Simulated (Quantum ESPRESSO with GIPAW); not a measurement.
# Parts of the ¹⁷O shielding in CaB₂Si₂O₈

Danburite (CaB₂Si₂O₈), orthorhombic, space group Pnma (No. 62). GIPAW with PBEsol, as programmed for Quantum ESPRESSO, gave the shielding tensors, after the atoms had been relaxed in the given cell. The method adds up four parts: the currents of the core electrons, of the valence electrons as smooth waves, and two corrections for what these waves miss close to the nucleus, one diamagnetic and one paramagnetic.

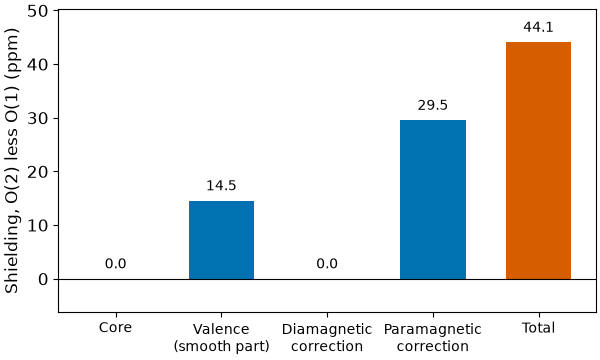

| site | neighbours | core | valence | diamagnetic corr. | paramagnetic corr. | shielding (ppm) |
| --- | --- | --- | --- | --- | --- | --- |
| O(1) | the bridge B–O–B (angle 130°) | 270.5 | 40.6 | 18.4 | −176.3 | 153.1 |
| O(3) | the bridge B–O–Si (angle 127°) | 270.5 | 43.6 | 18.4 | −171.2 | 161.2 |
| O(5) | the bridge B–O–Si (angle 132°) | 270.5 | 45.2 | 18.3 | −167.9 | 166.1 |
| O(4) | the bridge B–O–Si (angle 126°) | 270.5 | 45.5 | 18.3 | −167.2 | 167.1 |
| O(2) | the bridge Si–O–Si (angle 136°) | 270.5 | 55.1 | 18.4 | −146.8 | 197.2 |

O(2) is shielded by 44.1 ppm more than O(1). Most of this, 29.5 ppm, comes from the paramagnetic correction. The core part is that of the free atom and so the same on both. Paramagnetic currents need empty states that the field can mix in, so they answer to bonding far more than diamagnetic ones do.

Values given without a source come from calculations.

Wall times in the study that this comes from, which may hold more runs than are used here (PBEsol, CaSi2B2O8, 52 atoms, k-mesh 2×2×2, cutoff 55 Ry), all on 8 MPI ranks of Intel Xeon 6975P-C (Granite Rapids), shared host:

| program | run | wall time |
| --- | --- | --- |
| Quantum ESPRESSO's pw.x | SCF | 2.8 min |
| Quantum ESPRESSO's gipaw.x | NMR shieldings | 12 min |

Each time is that of one step. Some steps read the files of earlier runs, which need not all be listed here.

[This study's Quantum ESPRESSO runs used a patched development version (8.0dev).]
